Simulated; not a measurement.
ZrBr: single-point calculation

System: ZrBr (R-3m, 4 atoms in the cell).
Method: DFT PBE, scalar-relativistic, plane waves, PAW, no spin polarisation.

The structure derives from an entry of the Crystallography Open Database.

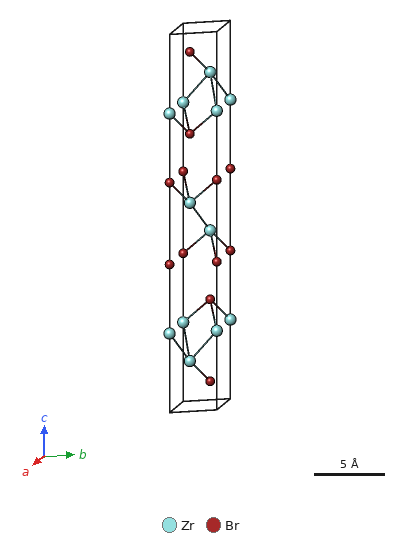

Figure 1. The structure (ball-and-stick view of the cell 3 times as large as that of the calculation, set on its symmetry axes, seen slightly off an axis). Near neighbours in the crystal (not all of them lie inside the picture): Zr has 3 Br at 2.74 Å and 3 Zr at 3.13 Å; Br has 3 Zr at 2.74 Å.

### Results in brief

| quantity | value |
| --- | --- |
| outcome | converged |
| space group (tolerance 0.01 Å) | R-3m (166) |
| electrons treated | 38 |
| free energy | −13938.0320 eV |
| Fermi energy | 10.377 eV |
| gap on the k-point mesh | none (metallic) |
| pressure | 2.31 GPa |
| largest force (length of the vector) | 0.569 eV/Å |
| hardware | 1 thread of an Arm (aarch64) CPU, shared host |
| wall time | 7.2 s |
| peak memory | 0.4 GiB |

### Input file
```yaml
crystal:
  lattice:
    - [1.7515513874, 1.011258665, 9.357]
    - [-1.7515513874, 1.011258665, 9.357]
    - [0.0, -2.02251733, 9.357]
  atoms:
    - { symbol: Zr, position: [0.2092, 0.2092, 0.2092] }
    - { symbol: Zr, position: [0.7908, 0.7908, 0.7908] }
    - { symbol: Br, position: [0.3917, 0.3917, 0.3917] }
    - { symbol: Br, position: [0.6083, 0.6083, 0.6083] }
basis:
  ecutwfc: 420
kpoints:
  mp_grid: { grid: [6, 6, 6] }
hamiltonian:
  xc: pbe
scf:
  occupations: { method: gaussian, width: 0.1 }
output:
  forces: true
  stress: true
  eigenvalues: true
```

Command:
```bash
dft run input.yaml --threads 1 --pin off --max-ram 1331MiB --backend cpu --events-out ev --progress --plain --runs-dir out
```

### What the program printed
```
basis.fft_grid_basis auto: the FFT boxes are laid along the combinations [[1, 0, -1], [0, 1, -1], [0, 0, 1]] of the cell's own vectors, 3.503, 3.503 and 9.573 Å long. The dense box has 24×24×64 points. Along the cell's own vectors, as sized, it would have 64×64×64, 7.11 times as many. Of the 12 symmetry operations that the crystal satisfies within crystal.symmetry.tolerance (time reversal apart; of a slab, those that keep its plane) the dense box along the cell's own vectors carries 12, and the one as laid loses 8 of those. basis.fft_grid_basis: typed keeps the cell's own vectors: state it where this run's energies or levels are differenced outside the engine with another run's, or held beside a run that keeps those vectors.
Engine: dft, aarch64-unknown-linux-gnu
Pseudopotentials: kind: paw
Pseudopotential: Zr, paw, valence charge 12, recommended cutoff 420 eV (normal), Zr.paw
Pseudopotential: Br, paw, valence charge 7, recommended cutoff 420 eV (normal), Br.paw
Functional definition: PBE
  parameter kappa = 0.804
  parameter beta = 0.06672455060314922
  exchange = pbe_x(kappa = kappa, mu = beta*pi^2/3)
  correlation = pbe_c(beta = beta)
Crystal: 4 atoms, lattice volume = 99.443 Å³
Basis set: ecut = 420 eV, 1927 PW (Γ), FFT grids on a1−a3, a2−a3, a3, exchange–correlation on 48×48×128 points (8 copies of the dense FFT grid, shifted against one another)
Bands: 23, of which v1, the nominal top of the filled ones, is band 19 counted from 1 (18 counted from 0)
Symmetry: 12 space group operations
Space group: R-3m (ITA 166), of the structure as read, at distance tolerance 4.6e-5 Å
k-points: 32 of 216
Non-local potential: Zr, projectors of the file, l = 0: 3, l = 1: 2, l = 2: 2, l = 3: 2
Non-local potential: Br, projectors of the file, l = 0: 2, l = 1: 2, l = 2: 2
PAW form: soft (Blöchl's): semilocal exchange-correlation on the pseudo side does not see the compensation charge
PAW one-centre angular grid: Zr, 590 points (default); XC on 64 Gauss nodes
PAW one-centre angular grid: Br, 110 points (default); XC on 64 Gauss nodes
Initial density: superposition of atomic densities (neutral atoms: chi_scale 0, normalization atom), corrected by the library's trained network
Initial wavefunctions: pseudopotential atomic-orbital guess
Functional: x = pbe(κ = 0.804, μ = 0.2195149727645171), c = pbe(β = 0.06672455060314922)
SCF iter   1: F=—  HF=-13938.026340 eV  |F-HF|=—  |Δ(HF+E_count)|=         —  Δρ=3.13e-3  dr2=3.60e-3  ethr=1.77e-3  ⟨swp⟩=5.9  Hψ=3530  notcnv=0
preconditioner: auto → LDOS  [insulator: Δε(μ)=0.359 eV  Ē_g=7.662 eV  σ=0.100 eV  W_gap=0.63  n_scr=24 (ndim 8)  ℏωp=17.5 eV  f_vac=0.021  D(μ)=0.87/eV (n_scr^D=2)  ε∞_Penn≈6.2  β→1.0]
SCF iter   2: F=—  HF=-13938.032108 eV  |F-HF|=—  |Δ(HF+E_count)|=   5.77e-3  Δρ=5.37e-4  dr2=9.00e-4  ethr=9.47e-6  ⟨swp⟩=2.3  Hψ=1676  notcnv=0
SCF iter   3: F=—  HF=-13938.032417 eV  |F-HF|=—  |Δ(HF+E_count)|=   3.09e-4  Δρ=6.05e-4  dr2=2.54e-3  ethr=2.37e-6  ⟨swp⟩=2.4  Hψ=1202  notcnv=0  recentre
SCF iter   4: F=—  HF=-13938.031970 eV  |F-HF|=—  |Δ(HF+E_count)|=   4.47e-4  Δρ=8.40e-5  dr2=6.00e-6  ethr=2.37e-6  ⟨swp⟩=2.0  Hψ=1024  notcnv=0
SCF iter   5: F=—  HF=-13938.031967 eV  |F-HF|=—  |Δ(HF+E_count)|=   3.06e-6  Δρ=2.09e-5  dr2=5.13e-7  ethr=1.58e-8  ⟨swp⟩=2.2  Hψ=1103  notcnv=0
SCF iter   6: F=-13938.031967 eV  HF=-13938.031967 eV  |F-HF|=3.04e-8  |Δ(HF+E_count)|=   5.14e-8  Δρ=6.20e-6  dr2=1.78e-8  ethr=2.63e-10  ⟨swp⟩=7.1  Hψ=3622  notcnv=0
SCF 1 converged in 6 iterations: F = -13938.031967 eV  dr2 = 1.78e-8
  greatest PAW one-centre occupation: 0.996 electrons in one spin orbital (limit 2), on the Zr atom at site 1 (counted from 0), in its partial waves of l = 0
```

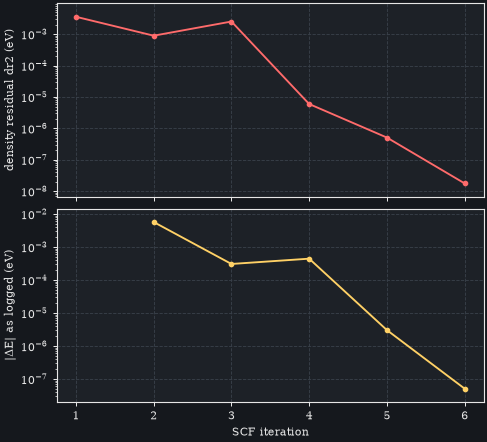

Figure 2. Convergence of the self-consistent field: density residual dr2 and size of the energy change against the SCF iteration. The residual comes down, with one marked jump up, by a factor of about 3, at step 3.

```
SCF converged after 6 iterations
Free energy (F): -13938.031967 eV
Harris-Foulkes:  -13938.031967 eV  (|F-HF|=3.04e-8)
Internal energy: -13938.027636 eV  (E = F + TS)
E sigma→0 (E₀):  -13938.029801 eV
Entropy (-TS):   -0.004331 eV (-1.083 meV/atom)
Fermi energy:    10.377386 eV
--- Per-component energies (eV) ---
  E_band       = -274.229639
  E_kinetic    = 933.028669
  E_local      = -2467.909537  (includes V_loc(G=0)·N_el)
  E_nonlocal   = 300.389288
  E_hartree    = 866.911171
  E_xc         = -852.890017
  E_vxc        = -589.843599  (∫ρ·V_xc dr)
  E_paw        = -10401.235306  (= ΣΔE_a)
  E_vpaw       = -183.717414  (= ΣTr[D̂ρ^β])
  E_aug_tail   = 0.000048  (compensation charges beyond the density's cutoff)
  E_ewald      = -2316.321951
  E_smearing   = -0.004331  (= −TS)
  E_closure    = 0.000000  (closes the sum)
  Σ components = -13938.031967   (vs F -13938.031967, Δ=0.00e0)
--- Forces (eV/Å), atoms counted from 1 ---
  atom   1  Zr    -0.00000000    -0.00000000    -0.56919024
  atom   2  Zr     0.00000000     0.00000000     0.56919024
  atom   3  Br    -0.00000000     0.00000000    -0.28133413
  atom   4  Br     0.00000000    -0.00000000     0.28133413
  max |Σ_I F_I| component: 1.11e-16 eV/Å
--- Stress (GPa, compression-positive) ---
        2.112376       0.000000      -0.000000
        0.000000       2.112376      -0.000000
       -0.000000      -0.000000       2.701901
  P = ⅓ Tr σ = 2.3089 GPa (23.089 kbar)
--- Band table (eV; the first three rows and the last of 32) ---
  k-point 0: bands = ["-39.1571", "-39.0710", "-17.4901", "-17.0295", "-17.0036", "-17.0036", "-16.8973", "-16.8973", "-7.0924", "-6.8811", "3.4708", "4.7556", "6.6281", "6.6281", "6.7928", "6.7928", "7.7746", "8.9794", "10.6662", "10.6662", "10.9966", "11.2896", "11.2896"]
  k-point 1: bands = ["-39.1442", "-39.0683", "-17.4544", "-17.1619", "-17.0320", "-16.9883", "-16.9534", "-16.9081", "-6.9303", "-6.7517", "3.8173", "4.9359", "5.5595", "5.6859", "6.4300", "6.6145", "8.1819", "8.8653", "10.0318", "10.7976", "11.0462", "11.5811", "11.6263"]
  k-point 2: bands = ["-39.1154", "-39.0657", "-17.4051", "-17.3350", "-17.1036", "-17.0853", "-16.9805", "-16.9328", "-6.5797", "-6.4751", "3.9374", "4.1340", "4.6118", "5.1661", "6.0884", "6.2173", "8.4320", "8.8122", "9.4636", "10.6129", "11.2467", "12.2624", "12.6093"]
  k-point 31: bands = ["-39.1571", "-39.0710", "-17.4900", "-17.0297", "-17.0036", "-17.0036", "-16.8973", "-16.8973", "-7.0652", "-6.9101", "3.7705", "4.2870", "6.6935", "6.6935", "6.7235", "6.7235", "8.4388", "8.5334", "10.6464", "10.6464", "11.0164", "11.3264", "11.3264"]
```

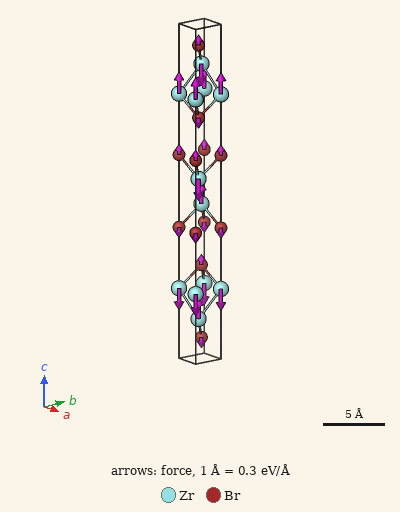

Figure 3. Forces on the atoms as pink arrows (ball-and-stick view of the cell 3 times as large as that of the calculation, set on its symmetry axes, seen slightly off an axis). The largest act on Zr1, Zr2 (0.57 eV/Å); Br3, Br4 (0.28 eV/Å). Atoms are counted from 1 in the order of the input and aren't labelled in the picture. The geometry is not a stationary point of this energy.

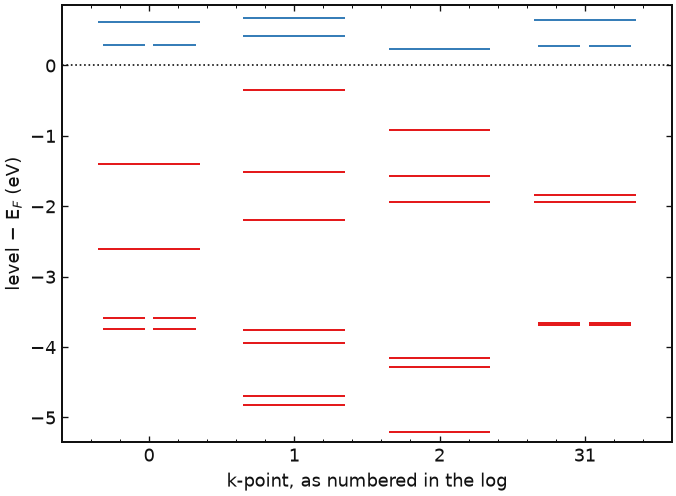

Figure 4. Kohn–Sham levels near the Fermi level (dotted) at the few k-points that the log prints; levels within 0.02 eV of each other stand side by side. The system is metallic on the full mesh.
